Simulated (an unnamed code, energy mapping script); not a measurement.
# MnS2 monolayer: J from the energies of magnetic orders, part 3 of 3

Wanted: the magnetic order of MnS2 monolayer, its couplings and an estimate of its ordering temperature, by PBE+U with a computed U.

PBE with U on Mn d by linear response, ortho-atomic projectors; plane waves, U on orthogonalised atomic orbitals unless named otherwise, collinear spin, no spin–orbit coupling.

So far. Step 9 (Uncompensated ++− start in cell C (9 atoms)): The run ends ferrimagnetic, 60.13 meV a magnetic atom above the parallel order of its cell (energies taken at zero occupation width, not the printed F). Step 10 (Order 7: parallel, cell D of 12 atoms): The run ends ferromagnetic. For each magnetic atom its energy differs from the parallel run of the first cell by -1.31 meV, an error that one common reference would have brought in.

## 11. Run 8 (compensated ++−−; cell D, 12 atoms)

Level of this step: PBE with U = 5.11 eV on Mn d, ortho-atomic projectors (unnamed code).

This order reverses 2 of the 6 neighbours at 3.36 Å, 4 of the 6 neighbours at 5.82 Å and 4 of the 6 neighbours at 6.72 Å, counted for an average magnetic atom.

The input, input.yaml:

```yaml
crystal:
  lattice:
    - [3.362157862, 0.0, 0.0]
    - [-6.724315724, 11.64685648, 0.0]
    - [0.0, 0.0, 17.614128]
  atoms:
    - { symbol: Mn, position: [0.0, 0.0, 0.5], spin: 4.5 }
    - { symbol: Mn, position: [0.0, 0.25, 0.5], spin: 4.5 }
    - { symbol: Mn, position: [0.0, 0.5, 0.5], spin: -4.5 }
    - { symbol: Mn, position: [0.0, 0.75, 0.5], spin: -4.5 }
    - { symbol: S, position: [0.333333333, 0.166666667, 0.574205] }
    - { symbol: S, position: [0.333333333, 0.416666667, 0.574205] }
    - { symbol: S, position: [0.333333333, 0.666666667, 0.574205] }
    - { symbol: S, position: [0.333333333, 0.916666667, 0.574205] }
    - { symbol: S, position: [0.666666667, 0.083333333, 0.425795] }
    - { symbol: S, position: [0.666666667, 0.333333333, 0.425795] }
    - { symbol: S, position: [0.666666667, 0.583333333, 0.425795] }
    - { symbol: S, position: [0.666666667, 0.833333333, 0.425795] }
magnetization:
  spin_polarized: true
kpoints:
  mp_grid: { grid: [10, 5, 1] }
hamiltonian:
  xc: pbe
  hubbard:
    sites:
      - { species: Mn, l: d, u_eff: 5.11 }
      - { site: 0, l: d, u_eff: 5.11, starting_ns: [{ spin: up, occupation_matrix: mn1_major }, { spin: down, occupation_matrix: mn1_minor }] }
      - { site: 1, l: d, u_eff: 5.11, starting_ns: [{ spin: up, occupation_matrix: mn1_major }, { spin: down, occupation_matrix: mn1_minor }] }
      - { site: 2, l: d, u_eff: 5.11, starting_ns: [{ spin: up, occupation_matrix: mn1_minor }, { spin: down, occupation_matrix: mn1_major }] }
      - { site: 3, l: d, u_eff: 5.11, starting_ns: [{ spin: up, occupation_matrix: mn1_minor }, { spin: down, occupation_matrix: mn1_major }] }
    projectors: ortho-atomic
    occupation_matrices:
      mn1_major:
        matrix:
          - [0.992, 0.0, 0.0, 0.0, 0.0]
          - [0.0, 0.874, 0.0, 0.0, -0.082]
          - [0.0, 0.0, 0.874, -0.082, 0.0]
          - [0.0, 0.0, -0.082, 0.937, 0.0]
          - [0.0, -0.082, 0.0, 0.0, 0.937]
      mn1_minor:
        matrix:
          - [0.054, 0.0, 0.0, 0.0, 0.0]
          - [0.0, 0.232, 0.0, 0.0, 0.124]
          - [0.0, 0.0, 0.232, 0.124, 0.0]
          - [0.0, 0.0, 0.124, 0.148, 0.0]
          - [0.0, 0.124, 0.0, 0.0, 0.148]
scf:
  occupations: { method: fermi_dirac, width: 0.05 }
output:
  eigenvalues: true
```

Launch:

```sh
dft run input.yaml --threads 4 --pin off --max-ram 8192MiB --backend cpu --events-out ev --progress --plain --runs-dir out
```

Numbers of over 12 decimals in the logs are rounded to 6 here.

What it wrote:

```text
[...]
Crystal: 12 atoms, lattice volume = 689.744 Å³
Basis set: ecut = 420 eV, 13507 PW (Γ)
Bands: 76, of which v1, the nominal top of the filled ones, is band 54 counted from 1 (53 counted from 0)
Symmetry: 4 space group operations
[...]
k-points: 18 of 50
[...]
Starting moments: Σ|m| = 18 μB on 4 of 12 sites
[...]
k-point 1 ↑: bands = [... 50 lower, -2.1852, -2.1384, -1.6221, -1.4944, -0.8454, -0.5901, -0.1359, -0.0500, ... 18 higher]
  k-point 2 ↑: bands = [... 50 lower, -2.1872, -2.0512, -1.8825, -1.6554, -0.7322, -0.5984, -0.1523, -0.0136, ... 18 higher]
  k-point 17 ↓: bands = [... 50 lower, -3.3218, -3.3218, -3.1392, -3.1392, -0.7869, -0.7869, -0.5229, -0.5229, ... 18 higher]
Occupation matrices written to <dir>
[key lines of the parts left out:]
SCF converged after 14 iterations
Magnetization: 0.0000 μB (54.0000 up, 54.0000 down)
Free energy (F): -22806.853307 eV
Fermi energy:    -1.297771 eV
```

Run time: 18 s. Hardware: 4 threads of Arm Neoverse V2, shared host; peak memory 2.5 GiB.

The run ends antiferromagnetic, 40.31 meV a magnetic atom above the parallel order of its cell (energies taken at zero occupation width, not the printed F).

## 12. Uncompensated +++− start in cell D (12 atoms)

This order reverses 2 of the 6 neighbours at 3.36 Å, 3 of the 6 neighbours at 5.82 Å and 2 of the 6 neighbours at 6.72 Å, counted for an average magnetic atom.

input.yaml: that of step 11 with these lines changed.

```diff
@@ -8,3 +8,3 @@
     - { symbol: Mn, position: [0.0, 0.25, 0.5], spin: 4.5 }
-    - { symbol: Mn, position: [0.0, 0.5, 0.5], spin: -4.5 }
+    - { symbol: Mn, position: [0.0, 0.5, 0.5], spin: 4.5 }
     - { symbol: Mn, position: [0.0, 0.75, 0.5], spin: -4.5 }
@@ -29,3 +29,3 @@
       - { site: 1, l: d, u_eff: 5.11, starting_ns: [{ spin: up, occupation_matrix: mn1_major }, { spin: down, occupation_matrix: mn1_minor }] }
-      - { site: 2, l: d, u_eff: 5.11, starting_ns: [{ spin: up, occupation_matrix: mn1_minor }, { spin: down, occupation_matrix: mn1_major }] }
+      - { site: 2, l: d, u_eff: 5.11, starting_ns: [{ spin: up, occupation_matrix: mn1_major }, { spin: down, occupation_matrix: mn1_minor }] }
       - { site: 3, l: d, u_eff: 5.11, starting_ns: [{ spin: up, occupation_matrix: mn1_minor }, { spin: down, occupation_matrix: mn1_major }] }
```

What it wrote:

```text
[...]
Crystal: 12 atoms, lattice volume = 689.744 Å³
Basis set: ecut = 420 eV, 13507 PW (Γ)
Bands: 76, of which v1, the nominal top of the filled ones, is band 54 counted from 1 (53 counted from 0)
Symmetry: 4 space group operations
[...]
k-points: 18 of 50
[...]
Starting moments: Σ|m| = 18 μB on 4 of 12 sites
[...]
k-point 1 ↑: bands = [... 50 lower, -2.6837, -2.5681, -2.4756, -2.1219, -2.0140, -1.5209, -1.4073, -1.1210, ... 18 higher]
  k-point 2 ↑: bands = [... 50 lower, -2.8275, -2.5005, -2.3702, -2.1571, -1.9196, -1.7648, -1.5454, -0.8054, ... 18 higher]
  k-point 17 ↓: bands = [... 50 lower, -3.1732, -0.7951, -0.5944, 0.9628, 1.0054, 1.2425, 1.2580, 1.4042, ... 18 higher]
Occupation matrices written to <dir>
[key lines of the parts left out:]
SCF converged after 19 iterations
Magnetization: 6.0030 μB (57.0015 up, 50.9985 down)
Free energy (F): -22806.837854 eV
Fermi energy:    -1.367164 eV
```

Wall time 39 s (4 threads); peak memory 2.6 GiB; 2.5 min of CPU time.

The run ends ferrimagnetic, 45.23 meV a magnetic atom above the parallel order of its cell (energies taken at zero occupation width, not the printed F).

## 13. The fit

Each energy difference is a sum of couplings weighted by the pairs that the order reverses. A few near shells are fitted to the differences by least squares. Energies are those extrapolated to zero occupation width, not the free energies F.

The orders side by side; each is measured from the parallel order in the same cell and on the same mesh:

```tsv
order	atoms	energy (meV a magnetic atom)	moments (μB)	moments kept as typed	opposed neighbours at 3.36, 5.82, 6.72 Å
parallel in cell A	6	0.00	3.53	yes	0, 0, 0
compensated +− in cell A	6	99.01	3.44	yes	4, 4, 0
parallel in cell B	9	0.00	3.53	yes	0, 0, 0
uncompensated ++− in cell B	9	78.79	3.40 to 3.47	yes	4, 0, 4
parallel in cell C	9	0.00	3.53	yes	0, 0, 0
uncompensated ++− in cell C	9	60.13	3.44 to 3.48	yes	2.67, 4, 2.67
parallel in cell D	12	0.00	3.53	yes	0, 0, 0
compensated ++−− in cell D	12	40.31	3.48	yes	2, 4, 4
uncompensated +++− in cell D	12	45.23	3.43 to 3.53	yes	2, 3, 2
```

Couplings from the energies, with E = −Σ J e·e over ordered pairs:

```tsv
pair	distance (Å)	neighbours	J (meV)
Mn–Mn	3.36	6	11.4
Mn–Mn	5.82	6	0.937
Mn–Mn	6.72	6	-1.60
```

Adding the shell at 8.90 Å gives 11, 0.95, -1.6 and -0.029 meV and a mean-field temperature of 501 K.

Limits of this fit: couplings between layers, chains or clusters are absent from the fit or under 2 % of the largest, so temperatures below mark short-range order; some orders are gapless and others have a gap.

In mean field these couplings order at 501 K.

## 14. Finite temperature

Mean field ignores fluctuations and overstates the ordering temperature, so the model is also sampled. The heat capacity peaks where order sets in.

Classical unit spins with these couplings on 30×30×1 copies of a cell that holds the lowest order (900 spins), heat-bath sweeps, cooled from random directions, 1004 sweeps to settle and 3014 measured at each temperature, averaged over 4 runs.

```tsv
T (K)	heat capacity (k_B a spin)
60.1	1.04
103	1.11
167	1.21
209	1.33
252	1.67
316	1.38
359	1.08
401	0.84
444	0.65
508	0.49
551	0.39
```

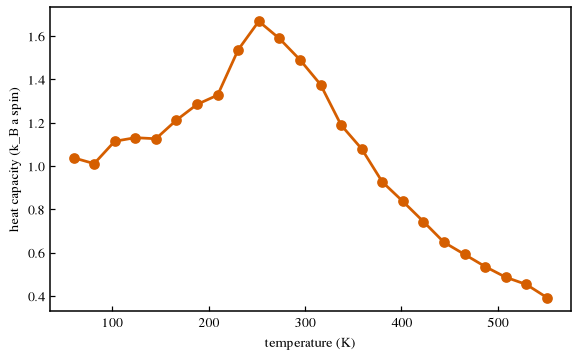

Heat capacity against temperature.

The smoothed heat capacity has a broad peak at 258 K. An isotropic layer has no long-range order above 0 K, so no order parameter is shown.

## 15. Comparison

The first set of orders, under PBE+U (4 eV), took 12 min of CPU time summed over its finished orders (seed run apart), these 12 min, beside 4.3 min for the response run.

```tsv
quantity	this set	first set
J at 3.36 Å, meV	11.4	9.40
J at 5.82 Å, meV	0.937	0.774
J at 6.72 Å, meV	-1.60	-1.76
ordering temperature, mean field, K	501	390
heat-capacity peak, Monte Carlo, K	258	191
```

The coupling that led in the first set goes from 9.40 to 11.4 meV.

## 16. Summary of results

| Quantity | Value |
| --- | --- |
| lowest order tried | parallel |
| largest fitted value, Mn–Mn at 3.36 Å | 11.4 meV |
| ordering temperature, mean field | 501 K |
| heat-capacity peak, Monte Carlo | 258 K |

In words: Of the orders tried, MnS2 monolayer prefers parallel moments under PBE+U (5.11 eV, computed). The coupling at 3.36 Å is 1.2 times that of the first set, at 1.4 times the CPU time. The largest fitted coupling is the Mn–Mn pair at 3.36 Å, ferromagnetic at 11 meV, across a ligand at about 92°. With 5 differences for 3 couplings the fit misses by 0.21 meV at most, a small part of the spread. In the fitted orders moments change by up to 3.8 % against the parallel run of the same cell, so their size stays put. The fit is in doubt: some orders are gapless and others have a gap. The couplings are then rough, the small ones most of all. The fitted couplings above 2 % of the largest link the moments within layers only, where isotropic couplings give no order above 0 K. The peak at 258 K marks where short-range order sets in on this finite lattice; real ordering needs anisotropy.

[Logs and program files are shortened in this print: banners, set-up blocks, solver, clock and traceback lines can be left out without a mark of their own.]

[Logs are printed without paths, hosts, clocks, repeated set-up lines and the standing remarks that a program may print on its own settings, such as how far it seeks lower states.]

[Hosts, paths, dates, database ids (printed as entryN), source tags and the programs' standing remarks are cut or masked in the printed files.]

[Where a cell is said to come from a database of computed structures, the database is the Materials Project.]
